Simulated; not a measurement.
**Elastic-constant calculation, with input and output: MnPt (part 1 of 2)**

- system: MnPt (2 atoms in the cell)
- method: DFT PBEsol, scalar-relativistic, plane waves, PAW, spin-polarised

The structure derives from an entry of the Crystallography Open Database. It belongs to a series of runs on one base structure; here: elastic constants, atoms relaxed. Figures and captions count atoms from 1; the log counts them from 0 in places.

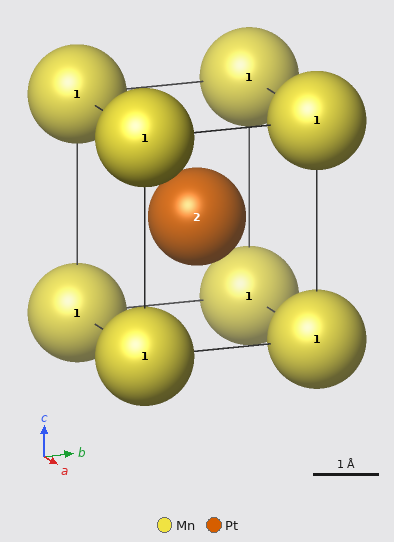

The structure as given in the input (spheres-only view of the cell of the calculation, seen slightly off an axis; atoms are numbered from 1 in the order of the input).

**Input file**
```yaml
crystal:
  lattice:
    - [2.8545908055, 0.0, 0.0]
    - [0.0, 2.8545908055, 0.0]
    - [0.0, 0.0, 3.4923087881]
  atoms:
    - { symbol: Mn, position: [0.0, 0.0, 0.0], spin: 4.04 }
    - { symbol: Pt, position: [0.5, 0.5, 0.5], spin: 0.47 }
basis:
  ecutwfc: 420
kpoints:
  mp_grid: { grid: [14, 14, 12] }
hamiltonian:
  xc: pbesol
scf:
  occupations: { method: gaussian, width: 0.2 }
output:
  forces: true
  stress: true
  eigenvalues: true
  populations: true
magnetization:
  spin_polarized: true
elastic:
  mode: relaxed_ion
  amplitude: 0.005
```

Run on 1 thread of Arm Neoverse V1, 24 GiB of memory available, shared host.

Command:
```bash
dft run input.yaml --threads 1 --pin off --max-ram 3072MiB --backend cpu --events-out ev --progress --plain --runs-dir out
```

**The program's output**
```
Engine: dft, aarch64-unknown-linux-gnu
Pseudopotentials: kind: paw
Pseudopotential: Mn, paw, valence charge 15, recommended cutoff 420 eV (normal), Mn.paw
Pseudopotential: Pt, paw, valence charge 18, recommended cutoff 420 eV (normal), Pt.paw
Functional definition: PBEsol
  exchange = pbesol_x
  correlation = pbesol_c
Crystal: 2 atoms, lattice volume = 28.458 Å³
Basis set: ecut = 420 eV, 559 PW (Γ), exchange–correlation on 40×40×48 points (8 copies of the dense FFT grid, shifted against one another)
Bands: 23, of which v1, the nominal top of the filled ones, is band 17 counted from 1 (16 counted from 0)
Symmetry: 16 space group operations
Space group: P4/mmm (ITA 123), of the structure as read, at distance tolerance 3.1e-5 Å
Magnetic group: BNS 123.339 (UNI 999), of the structure as read, at distance tolerance 3.1e-5 Å
k-points: 252 of 2352
Non-local potential: Mn, projectors of the file, l = 0: 3, l = 1: 2, l = 2: 3, l = 3: 1
Non-local potential: Pt, projectors of the file, l = 0: 3, l = 1: 2, l = 2: 2, l = 3: 1
PAW form: soft (Blöchl's): semilocal exchange-correlation on the pseudo side does not see the compensation charge
PAW frozen core: Mn, regenerated for the run's functional, and the local potential with it (the file was generated under x = pbe(κ = 0.804, μ = 0.2195149727645171), c = pbe(β = 0.06672455060314922))
PAW frozen core: Pt, regenerated for the run's functional, and the local potential with it (the file was generated under x = pbe(κ = 0.804, μ = 0.2195149727645171), c = pbe(β = 0.06672455060314922))
PAW one-centre angular grid: Mn, 590 points (default); XC on 64 Gauss nodes
PAW one-centre angular grid: Pt, 590 points (default); XC on 64 Gauss nodes
Initial density: superposition of atomic densities (chi_scale 0.1, normalization cell)
Starting moments: Σ|m| = 4.51 μB on 2 of 2 sites
Initial wavefunctions: pseudopotential atomic-orbital guess
Functional: x = pbesol(κ = 0.804, μ = 0.12345679012345678), c = pbesol(β = 0.046)
SCF 1 converged in 12 iterations: F = -16253.035071 eV  dr2 = 3.90e-10
  greatest PAW one-centre occupation: 1.002 electrons in one spin orbital (limit 2), on the Mn atom at site 0 (counted from 0), in its partial waves of l = 1
a single point of the input's cell can leave the moments in the input for a lower state (scf.lower_state_search): this run first made a single point of its cell. This run's own SCFs start from the density of the state that the single point found, with the moments in the input. The single point stayed on the moments in the input.
Initial density: read from a saved state, or passed on in memory by an earlier SCF of this step, an earlier step, the calling program or the single point that the run made first
Stability of the state it starts from, as read at its close in the collinear treatment: not read negative (Ritz values of 1 − χ₀K, real part plus size of imaginary part, from 0.75 to 0.92, by its mixing steps under the symmetry group of the SCF that read it); its run was given moments
Starting moments: Σ|m| = 4.51 μB on 2 of 2 sites; this step starts from the density that it was given
iter 1 solved again at ethr=1.00e-8 eV; its pass at ethr=3.10e-3 eV (dr2=3.31e-6 eV) is discarded
SCF iter   1: F=—  HF=-16253.035071 eV  |F-HF|=—  |Δ(HF+E_count)|=         —  Δρ=8.18e-7 (↑2.65e-7 ↓8.18e-7)  dr2=2.26e-10  dr2_m=4.21e-11  M=4.213 μB ∫|m|=4.268 μB  β_m=0.65  ethr=1.00e-8  ⟨swp⟩=3.1  Hψ=78124  notcnv=0
preconditioner: auto → none  [metal: Δε(μ)=0.003 eV  Ē_g=9.474 eV  σ=0.200 eV  W_gap=0.01  n_scr=2 (ndim 8)  ℏωp=28.7 eV  f_vac=0.000  D(μ)=1.28/eV (n_scr^D=14)]
SCF iter   2: F=—  HF=-16253.035071 eV  |F-HF|=—  |Δ(HF+E_count)|=  4.84e-10  Δρ=6.57e-7 (↑6.57e-7 ↓3.99e-7)  dr2=1.38e-10  dr2_m=3.70e-11  M=4.213 μB ∫|m|=4.268 μB  β_m=0.35  ethr=6.83e-13 (applied; sched 1.00e-12)  ⟨swp⟩=3.0  Hψ=25004  notcnv=0
SCF iter   3: F=—  HF=-16253.035071 eV  |F-HF|=—  |Δ(HF+E_count)|=  4.55e-11  Δρ=2.57e-7 (↑2.57e-7 ↓1.53e-7)  dr2=9.13e-12  dr2_m=8.32e-12  M=4.213 μB ∫|m|=4.268 μB  β_m=0.61  ethr=4.17e-13 (applied; sched 1.00e-12)  ⟨swp⟩=2.1  Hψ=16119  notcnv=0
SCF iter   4: F=—  HF=-16253.035071 eV  |F-HF|=—  |Δ(HF+E_count)|=  1.82e-12  Δρ=5.43e-8 (↑2.44e-8 ↓5.43e-8)  dr2=1.41e-12  dr2_m=1.74e-13  M=4.213 μB ∫|m|=4.268 μB  β_m=0.60  ethr=2.77e-14 (applied; sched 1.00e-12)  ⟨swp⟩=2.0  Hψ=19345  notcnv=0
SCF iter   5: F=—  HF=-16253.035071 eV  |F-HF|=—  |Δ(HF+E_count)|=  3.64e-12  Δρ=7.71e-8 (↑7.71e-8 ↓2.90e-8)  dr2=5.58e-13  dr2_m=6.91e-13  M=4.213 μB ∫|m|=4.268 μB  β_m=0.58  ethr=4.26e-15 (applied; sched 1.00e-12)  ⟨swp⟩=2.0  Hψ=18743  notcnv=0
SCF iter   6: F=—  HF=-16253.035071 eV  |F-HF|=—  |Δ(HF+E_count)|=    0.00e0  Δρ=2.33e-8 (↑2.20e-8 ↓2.33e-8)  dr2=1.53e-13  dr2_m=6.94e-14  M=4.213 μB ∫|m|=4.268 μB  β_m=0.74  ethr=1.69e-15 (applied; sched 1.00e-12)  ⟨swp⟩=2.0  Hψ=19505  notcnv=0
SCF iter   7: F=—  HF=-16253.035071 eV  |F-HF|=—  |Δ(HF+E_count)|=  1.82e-12  Δρ=8.41e-9 (↑8.41e-9 ↓8.24e-9)  dr2=3.04e-14  dr2_m=8.37e-15  M=4.213 μB ∫|m|=4.268 μB  β_m=0.87  ethr=4.62e-16 (applied; sched 1.00e-12)  ⟨swp⟩=1.7  Hψ=14319  notcnv=0
SCF iter   8: F=—  HF=-16253.035071 eV  |F-HF|=—  |Δ(HF+E_count)|=  1.82e-12  Δρ=5.51e-9 (↑5.51e-9 ↓3.71e-9)  dr2=1.16e-14  dr2_m=2.12e-15  M=4.213 μB ∫|m|=4.268 μB  β_m=0.94  ethr=3.03e-16 (applied; sched 1.00e-12)  ⟨swp⟩=1.5  Hψ=12153  notcnv=0
SCF iter   9: F=-16253.035071 eV  HF=-16253.035071 eV  |F-HF|=3.64e-12  |Δ(HF+E_count)|=  3.64e-12  Δρ=3.17e-9 (↑3.17e-9 ↓2.29e-9)  dr2=6.07e-15  dr2_m=2.92e-16  M=4.213 μB ∫|m|=4.268 μB  ethr=1.00e-12  ⟨swp⟩=2.0  Hψ=31902  notcnv=0
SCF 2 converged in 9 iterations: F = -16253.035071 eV  dr2 = 6.07e-15
[... from here on the iterations of each SCF are left out, up to the last one ...]
Crystal: 2 atoms, lattice volume = 28.173 Å³
Basis set: ecut = 420 eV, 551 PW (Γ), exchange–correlation on 40×40×48 points (8 copies of the dense FFT grid, shifted against one another)
Symmetry: 8 space group operations
k-points: 448 of 2352
Initial density: handed on by an earlier stage of this run
Initial wavefunctions: those handed on with the density
preconditioner: auto → none  [metal: Δε(μ)=0.002 eV  Ē_g=9.549 eV  σ=0.200 eV  W_gap=0.01  n_scr=6 (ndim 8)  ℏωp=28.8 eV  f_vac=0.000  D(μ)=1.39/eV (n_scr^D=14)]
SCF 3 converged in 12 iterations: F = -16253.028975 eV  dr2 = 4.14e-14
Crystal: 2 atoms, lattice volume = 28.742 Å³
Basis set: ecut = 420 eV, 567 PW (Γ), exchange–correlation on 40×40×48 points (8 copies of the dense FFT grid, shifted against one another)
preconditioner: auto → none  [metal: Δε(μ)=0.005 eV  Ē_g=9.398 eV  σ=0.200 eV  W_gap=0.01  n_scr=6 (ndim 8)  ℏωp=28.6 eV  f_vac=0.000  D(μ)=1.17/eV (n_scr^D=6)]
SCF 4 converged in 11 iterations: F = -16253.036163 eV  dr2 = 2.55e-14
Crystal: 2 atoms, lattice volume = 28.600 Å³
preconditioner: auto → none  [metal: Δε(μ)=0.007 eV  Ē_g=9.437 eV  σ=0.200 eV  W_gap=0.02  n_scr=6 (ndim 8)  ℏωp=28.6 eV  f_vac=0.000  D(μ)=1.23/eV (n_scr^D=6)]
SCF 5 converged in 7 iterations: F = -16253.036220 eV  dr2 = 2.61e-14
Crystal: 2 atoms, lattice volume = 28.315 Å³
preconditioner: auto → none  [metal: Δε(μ)=0.004 eV  Ē_g=9.510 eV  σ=0.200 eV  W_gap=0.01  n_scr=6 (ndim 8)  ℏωp=28.8 eV  f_vac=0.000  D(μ)=1.34/eV (n_scr^D=14)]
SCF 6 converged in 8 iterations: F = -16253.032666 eV  dr2 = 3.90e-15
preconditioner: auto → none  [metal: Δε(μ)=0.009 eV  Ē_g=9.546 eV  σ=0.200 eV  W_gap=0.02  n_scr=6 (ndim 8)  ℏωp=28.8 eV  f_vac=0.000  D(μ)=1.32/eV (n_scr^D=14)]
SCF 7 converged in 11 iterations: F = -16253.029040 eV  dr2 = 1.46e-14
preconditioner: auto → none  [metal: Δε(μ)=0.005 eV  Ē_g=9.395 eV  σ=0.200 eV  W_gap=0.01  n_scr=6 (ndim 8)  ℏωp=28.6 eV  f_vac=0.000  D(μ)=1.26/eV (n_scr^D=6)]
SCF 8 converged in 11 iterations: F = -16253.036257 eV  dr2 = 5.59e-14
preconditioner: auto → none  [metal: Δε(μ)=0.005 eV  Ē_g=9.434 eV  σ=0.200 eV  W_gap=0.02  n_scr=6 (ndim 8)  ℏωp=28.6 eV  f_vac=0.000  D(μ)=1.27/eV (n_scr^D=6)]
SCF 9 converged in 7 iterations: F = -16253.036255 eV  dr2 = 1.22e-14
preconditioner: auto → none  [metal: Δε(μ)=0.006 eV  Ē_g=9.512 eV  σ=0.200 eV  W_gap=0.02  n_scr=6 (ndim 8)  ℏωp=28.8 eV  f_vac=0.000  D(μ)=1.30/eV (n_scr^D=14)]
SCF 10 converged in 7 iterations: F = -16253.032673 eV  dr2 = 9.11e-15
Crystal: 2 atoms, lattice volume = 28.457 Å³
Basis set: ecut = 420 eV, 555 PW (Γ), exchange–correlation on 40×40×48 points (8 copies of the dense FFT grid, shifted against one another)
Symmetry: 4 space group operations
k-points: 688 of 2352
preconditioner: auto → none  [metal: Δε(μ)=0.003 eV  Ē_g=9.474 eV  σ=0.200 eV  W_gap=0.01  n_scr=6 (ndim 8)  ℏωp=28.7 eV  f_vac=0.000  D(μ)=1.28/eV (n_scr^D=12)]
SCF 11 converged in 11 iterations: F = -16253.034043 eV  dr2 = 8.27e-15
SCF 12 converged in 9 iterations: F = -16253.034043 eV  dr2 = 1.89e-14
preconditioner: auto → none  [metal: Δε(μ)=0.003 eV  Ē_g=9.474 eV  σ=0.200 eV  W_gap=0.01  n_scr=6 (ndim 8)  ℏωp=28.7 eV  f_vac=0.000  D(μ)=1.28/eV (n_scr^D=14)]
SCF 13 converged in 6 iterations: F = -16253.034812 eV  dr2 = 6.78e-15
SCF 14 converged in 6 iterations: F = -16253.034812 eV  dr2 = 8.30e-15
k-points: 399 of 2352
SCF 15 converged in 10 iterations: F = -16253.034454 eV  dr2 = 4.37e-14
preconditioner: auto → none  [metal: Δε(μ)=0.004 eV  Ē_g=9.475 eV  σ=0.200 eV  W_gap=0.01  n_scr=6 (ndim 8)  ℏωp=28.7 eV  f_vac=0.000  D(μ)=1.28/eV (n_scr^D=14)]
SCF 16 converged in 9 iterations: F = -16253.034454 eV  dr2 = 1.47e-14
preconditioner: auto → none  [metal: Δε(μ)=0.006 eV  Ē_g=9.474 eV  σ=0.200 eV  W_gap=0.02  n_scr=6 (ndim 8)  ℏωp=28.7 eV  f_vac=0.000  D(μ)=1.28/eV (n_scr^D=14)]
SCF 17 converged in 5 iterations: F = -16253.034915 eV  dr2 = 1.98e-14
SCF iter   1: F=—  HF=-16253.034915 eV  |F-HF|=—  |Δ(HF+E_count)|=         —  Δρ=1.03e-5 (↑1.03e-5 ↓9.40e-6)  dr2=2.28e-9  dr2_m=6.34e-11  M=4.213 μB ∫|m|=4.268 μB  β_m=0.30  ethr=1.00e-12  ⟨swp⟩=8.5  Hψ=116349  notcnv=0  defer=68
SCF iter   2: F=—  HF=-16253.034915 eV  |F-HF|=—  |Δ(HF+E_count)|=   3.25e-8  Δρ=7.20e-6 (↑7.20e-6 ↓6.58e-6)  dr2=1.11e-9  dr2_m=3.15e-11  M=4.213 μB ∫|m|=4.268 μB  β_m=0.65  ethr=1.00e-12  ⟨swp⟩=1.0  Hψ=24743  notcnv=0  defer=69
SCF iter   3: F=—  HF=-16253.034915 eV  |F-HF|=—  |Δ(HF+E_count)|=   3.13e-8  Δρ=2.36e-7 (↑2.22e-7 ↓2.36e-7)  dr2=7.26e-11  dr2_m=2.25e-13  M=4.213 μB ∫|m|=4.268 μB  β_m=0.41  ethr=1.00e-12  ⟨swp⟩=1.2  Hψ=17780  notcnv=0  defer=69
SCF iter   4: F=—  HF=-16253.034915 eV  |F-HF|=—  |Δ(HF+E_count)|=  7.28e-12  Δρ=4.03e-8 (↑4.03e-8 ↓2.67e-8)  dr2=6.95e-13  dr2_m=9.24e-14  M=4.213 μB ∫|m|=4.268 μB  β_m=0.45  ethr=2.20e-13 (applied; sched 1.00e-12)  ⟨swp⟩=1.5  Hψ=18494  notcnv=0  defer=652
SCF iter   5: F=-16253.034915 eV  HF=-16253.034915 eV  |F-HF|=0.00e0  |Δ(HF+E_count)|=  3.64e-12  Δρ=1.63e-8 (↑1.63e-8 ↓1.50e-8)  dr2=2.25e-14  dr2_m=4.51e-14  M=4.213 μB ∫|m|=4.268 μB  ethr=1.00e-12  ⟨swp⟩=3.7  Hψ=51642  notcnv=0
SCF 18 converged in 5 iterations: F = -16253.034915 eV  dr2 = 2.25e-14
SCF converged after 9 iterations
Magnetization: 4.2134 μB (18.6067 up, 14.3933 down)
Absolute magnetization: 4.2686 μB (∫|ρ↑−ρ↓|, with the PAW one-centre terms)
Spin contamination: 0.0747 ħ² per cell (⟨S²⟩ above its minimum at these occupations)
Per-site moments (μB) at R_I (Å): [(3.6706877400688294, 1.1009500199328457), (0.4255525886536476, 1.1009500199328457)]
Free energy (F): -16253.035071 eV
Harris-Foulkes:  -16253.035071 eV  (|F-HF|=3.64e-12)
Internal energy: -16253.009436 eV  (E = F + TS)
E sigma→0 (E₀):  -16253.022253 eV
Entropy (-TS):   -0.025635 eV (-12.817 meV/atom)
Fermi energy:    20.066143 eV
```

Cost: the PBEsol elastic-constant run behind this (2 atoms in its input) took 9.6 min on one thread of Arm Neoverse V1. The machine was shared, so the time is rough. The program was a development build.
